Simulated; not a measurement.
# CF+ (triplet): one geometry, many settings at distance C1–F2 = 1.077 Å

What do other methods and options give for CF+ (triplet) at this geometry, and how long do they take?

The runs use an electronic-structure code, Gaussian basis; the settings change from run to run.

19 further runs of the same task are left out: 17 that didn't finish, 2 set aside as unsound or not needed. Runs told in other sessions of the task aren't counted.

## 1. The system

The geometry derives from a PBE0/def2-TZVP stationary point (not a proven minimum). One bond is set to the value named and the two fragments are kept rigid.

2 atoms, charge 1, spin multiplicity 3.

Atoms are counted from 1 here; the program's logs count them from 0.

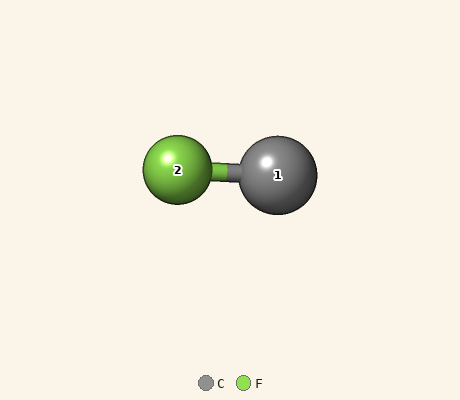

The structure; carbon grey, fluorine green; atoms are numbered from 1 in the order of the file.

## 2. MRCISD+Q(2,5)/6-31G

in.yaml

```yaml
crystal:
  periodic: [false, false, false]
  atoms:
    - {symbol: C, position_ang: [0.000000, 0.000000, 0.000000]}
    - {symbol: F, position_ang: [0.000000, 0.000000, 1.077000]}
basis:
  gaussian: {orbitals: 6-31G}
total_charge: 1
magnetization: {spin_polarized: false, initial_magnetization: 2}
correlation: {method: fic_mrcisd_q, electrons: all, active_space: {window: {electrons: 2, orbitals: 5}}}
scf: {lower_state_search: full}
```

Launch:

```console
$ dft run in.yaml --threads 1 --pin off --events-out ev --progress --plain --max-ram 2393MiB
```

The program printed:

```text
Functional definition: HF
  name "HF"
  cite "Fock, Z. Phys. 61, 126 (1930) doi:10.1007/BF01340294"
  parent pbe
  exchange = exact_x
  correlation = 0
202 factors; integrals over basis functions are off by at most 1.6e-4 eV
mean field evaluation 1: about -3712.9060 eV, gradient 4.5e1 eV
mean field evaluation 2: about -3712.9262 eV, gradient 4.5e1 eV
mean field evaluation 4: about -3717.0480 eV, gradient 3.1e0 eV
mean field evaluation 8: about -3717.0910 eV, gradient 1.5e-1 eV
mean field evaluation 16: about -3717.0914 eV, gradient 9.7e-1 eV
mean field evaluation 32: about -3658.4068 eV, gradient 7.4e1 eV
mean field evaluation 64: about -3717.0912 eV, gradient 5.9e-5 eV
mean field evaluation 96: about -3715.8034 eV, gradient 2.6e1 eV
mean field -3717.09119103 eV, -136.6005817354 hartree, gradient 1.5e-6 eV, S^2 2.000000; 8 other end points of the search recorded, 0 dependent functions left out
reference -3717.09119103 eV, -136.6005817354 hartree; 8, 6 occupied and 10, 12 virtual orbitals, 202 factors
state -3717.12719868 eV, -136.6019049923 hartree
contracted CI cycle   1: correlation 0.00000000 eV, 0.0000000000 hartree, residual 2.28e1 eV
contracted CI cycle   2: correlation -3.99140053 eV, -0.1466812638 hartree, residual 3.18e0 eV
contracted CI cycle   3: correlation -4.16165448 eV, -0.1529379812 hartree, residual 1.29e0 eV
contracted CI cycle   4: correlation -4.18342872 eV, -0.1537381697 hartree, residual 3.59e-1 eV
contracted CI cycle   5: correlation -4.18527326 eV, -0.1538059554 hartree, residual 9.33e-2 eV
contracted CI cycle   6: correlation -4.18536825 eV, -0.1538094463 hartree, residual 2.28e-2 eV
contracted CI cycle   7: correlation -4.18537616 eV, -0.1538097368 hartree, residual 7.69e-3 eV
contracted CI cycle   8: correlation -4.18537711 eV, -0.1538097717 hartree, residual 2.65e-3 eV
contracted CI cycle   9: correlation -4.18537718 eV, -0.1538097744 hartree, residual 5.78e-4 eV
state -3717.12719868 eV, -136.6019049923 hartree; corrected -3721.53144924 eV, -136.7637582150 hartree
WARN: 1 active orbitals are nearly empty or full. The corrections depend on them more than the energy does, and are more stable in an active space without them
Total energy: -3721.53144924 eV, -136.7637582150 hartree
```

It took 0.81 s on 1 thread of Arm Neoverse V1, shared host.

From the report: 8 determinants; active occupations 1.00, 1.00, 0.00, 0.00, 0.00. The report marks this result as in doubt.

## 3. CCSD on ROHF/6-31G*

in.yaml

```yaml
crystal:
  periodic: [false, false, false]
  atoms:
    - {symbol: C, position_ang: [0.000000, 0.000000, 0.000000]}
    - {symbol: F, position_ang: [0.000000, 0.000000, 1.077000]}
basis:
  gaussian: {orbitals: "6-31G*"}
total_charge: 1
magnetization: {spin_polarized: false, initial_magnetization: 2}
hamiltonian: {pseudopotentials: {relativity: none}}
correlation: {method: ccsd, electrons: outside_noble_gas}
output: {forces: true}
```

Same command.

The program printed:

```text
Functional definition: HF
  name "HF"
  cite "Fock, Z. Phys. 61, 126 (1930) doi:10.1007/BF01340294"
  parent pbe
  exchange = exact_x
  correlation = 0
270 factors; integrals over basis functions are off by at most 6.2e-4 eV
mean field evaluation 1: about -3715.1456 eV, gradient 4.6e1 eV
mean field evaluation 2: about -3715.1581 eV, gradient 4.6e1 eV
mean field evaluation 4: about -3719.2151 eV, gradient 3.2e0 eV
mean field evaluation 8: about -3719.2587 eV, gradient 1.6e-1 eV
mean field evaluation 16: about -3716.8984 eV, gradient 3.6e1 eV
mean field evaluation 32: about -3719.2586 eV, gradient 2.1e-1 eV
mean field -3719.25889267 eV, -136.6802433016 hartree, gradient 1.4e-6 eV, S^2 2.000000; 2 other end points of the search recorded, 0 dependent functions left out
mean field evaluation 64: about -3719.3535 eV, gradient 1.8e-1 eV
2 core orbitals not correlated: weight in the atoms' cores, before any rotation towards them, 1.000 or more for the frozen orbitals, at most 0.000 for the correlated occupied ones
reference -3719.25889267 eV, -136.6802433016 hartree; 6, 4 occupied and 22, 24 virtual orbitals, 270 factors
second order -5.81545731 eV of doubles, -0.05565752 eV of singles
cycle   1  -5.85612275 eV  change    1.6e-2 eV  update   7.2e-2
cycle   2  -6.04889734 eV  change   -1.9e-1 eV  update   2.1e-2
cycle   3  -6.11117177 eV  change   -6.2e-2 eV  update   1.5e-2
cycle   4  -6.10619082 eV  change    5.0e-3 eV  update   2.7e-3
cycle   5  -6.10561548 eV  change    5.8e-4 eV  update   1.1e-3
cycle   6  -6.10623503 eV  change   -6.2e-4 eV  update   5.2e-4
cycle   7  -6.10633041 eV  change   -9.5e-5 eV  update   2.3e-4
cycle   8  -6.10639131 eV  change   -6.1e-5 eV  update   8.1e-5
cycle   9  -6.10641383 eV  change   -2.3e-5 eV  update   2.8e-5
cycle  10  -6.10639830 eV  change    1.6e-5 eV  update   9.1e-6
cycle  11  -6.10640113 eV  change   -2.8e-6 eV  update   2.6e-6
the calculation of the forces begins
Total energy: -3725.36529380 eV, -136.9046494039 hartree
Atom 0 at     0.000000     0.000000     0.000000 Å, force     0.000000     0.000000   -18.872473 eV/Å
Atom 1 at     0.000000     0.000000     1.077000 Å, force    -0.000000     0.000000    18.872473 eV/Å
Dipole moment:    -0.000000    -0.000000    -0.435381 e Å
```

It took 0.84 s on 1 thread of Arm Neoverse V1, shared host.

From the report: correlation -6.1064 eV; T1 0.024; largest double amplitude 0.06.

## 4. HF (ROHF)/cc-pVDZ

in.yaml

```yaml
crystal:
  periodic: [false, false, false]
  atoms:
    - {symbol: C, position_ang: [0.000000, 0.000000, 0.000000]}
    - {symbol: F, position_ang: [0.000000, 0.000000, 1.077000]}
basis:
  gaussian: {orbitals: cc-pVDZ}
total_charge: 1
magnetization: {spin_polarized: false, initial_magnetization: 2}
hamiltonian: {xc: hf}
output: {orbitals: {seedname: orbitals}}
```

The command is unchanged.

The program printed:

```text
Functional definition: HF
  name "HF"
  cite "Fock, Z. Phys. 61, 126 (1930) doi:10.1007/BF01340294"
  parent pbe
  exchange = exact_x
  correlation = 0
264 factors; integrals over basis functions are off by at most 9.6e-4 eV
mean field evaluation 1: about -3715.3331 eV, gradient 4.6e1 eV
mean field evaluation 2: about -3715.3370 eV, gradient 4.6e1 eV
mean field evaluation 4: about -3719.4598 eV, gradient 3.1e0 eV
mean field evaluation 8: about -3719.5018 eV, gradient 1.5e-1 eV
mean field evaluation 16: about -3717.0952 eV, gradient 3.6e1 eV
mean field -3719.50197174 eV, -136.6891762923 hartree, gradient 2.1e-5 eV, S^2 2.000000; 0 other end points of the search recorded, 0 dependent functions left out
reference -3719.50197174 eV, -136.6891762923 hartree; 8, 6 occupied and 20, 22 virtual orbitals, 264 factors
Total energy: -3719.50197174 eV, -136.6891762923 hartree
```

Wall time 0.12 s (1 thread of Arm Neoverse V1, shared host).

## 5. CASCI(2,3)/6-31G

in.yaml

```yaml
crystal:
  periodic: [false, false, false]
  atoms:
    - {symbol: C, position_ang: [0.000000, 0.000000, 0.000000]}
    - {symbol: F, position_ang: [0.000000, 0.000000, 1.077000]}
basis:
  gaussian: {orbitals: 6-31G}
total_charge: 1
magnetization: {spin_polarized: false, initial_magnetization: 2}
correlation: {active_space: {window: {electrons: 2, orbitals: 3}, fixed_orbitals: true}}
output: {forces: true}
```

The command is unchanged.

The program printed:

```text
Functional definition: HF
  name "HF"
  cite "Fock, Z. Phys. 61, 126 (1930) doi:10.1007/BF01340294"
  parent pbe
  exchange = exact_x
  correlation = 0
202 factors; integrals over basis functions are off by at most 1.6e-4 eV
mean field evaluation 1: about -3712.9060 eV, gradient 4.5e1 eV
mean field evaluation 2: about -3712.9262 eV, gradient 4.5e1 eV
mean field evaluation 4: about -3717.0480 eV, gradient 3.1e0 eV
mean field evaluation 8: about -3717.0910 eV, gradient 1.5e-1 eV
mean field evaluation 16: about -3717.0914 eV, gradient 9.7e-1 eV
mean field -3717.09119103 eV, -136.6005817354 hartree, gradient 1.5e-6 eV, S^2 2.000000; 2 other end points of the search recorded, 0 dependent functions left out
reference -3717.09119103 eV, -136.6005817354 hartree; 8, 6 occupied and 10, 12 virtual orbitals, 202 factors
state -3717.09119103 eV, -136.6005817354 hartree
the calculation of the forces begins
Total energy: -3717.09119103 eV, -136.6005817354 hartree
Atom 0 at     0.000000     0.000000     0.000000 Å, force    -0.000000     0.000000   -20.007525 eV/Å
Atom 1 at     0.000000     0.000000     1.077000 Å, force    -0.000000    -0.000000    20.007525 eV/Å
Dipole moment:     0.000000    -0.000000    -0.602047 e Å
```

Run time: 0.12 s. Hardware: 1 thread of Arm Neoverse V1, shared host.

From the report: 2 determinants; active occupations 1.00, 1.00, 0.00. With so small a space the active step adds no correlation: the energy is the mean field's.

## 6. CASSCF(8,5)/def2-SVPD

in.yaml

```yaml
crystal:
  periodic: [false, false, false]
  atoms:
    - {symbol: C, position_ang: [0.000000, 0.000000, 0.000000]}
    - {symbol: F, position_ang: [0.000000, 0.000000, 1.077000]}
basis:
  gaussian: {orbitals: def2-SVPD}
total_charge: 1
magnetization: {spin_polarized: false, initial_magnetization: 2}
correlation: {active_space: {window: {electrons: 8, orbitals: 5}}}
```

Launched as before.

The program printed:

```text
Functional definition: HF
  name "HF"
  cite "Fock, Z. Phys. 61, 126 (1930) doi:10.1007/BF01340294"
  parent pbe
  exchange = exact_x
  correlation = 0
425 factors; integrals over basis functions are off by at most 1.1e-3 eV
mean field evaluation 1: about -3712.0873 eV, gradient 4.8e1 eV
mean field evaluation 2: about -3712.0935 eV, gradient 4.8e1 eV
mean field evaluation 4: about -3716.4834 eV, gradient 3.3e0 eV
mean field evaluation 8: about -3716.5269 eV, gradient 1.5e-1 eV
mean field evaluation 16: about -3716.5270 eV, gradient 5.5e-2 eV
mean field -3716.52706251 eV, -136.5798503946 hartree, gradient 2.8e-6 eV, S^2 2.000000; 2 other end points of the search recorded, 0 dependent functions left out
reference -3716.52706251 eV, -136.5798503946 hartree; 8, 6 occupied and 35, 37 virtual orbitals, 425 factors
state -3716.53310423 eV, -136.5800724239 hartree
Total energy: -3716.53310423 eV, -136.5800724239 hartree
```

Run time: 1.1 s. Hardware: 1 thread of Arm Neoverse V1, shared host.

From the report: 25 determinants; active occupations 2.00, 2.00, 2.00, 1.00, 1.00.

(Part 1 of 2 ends here.)
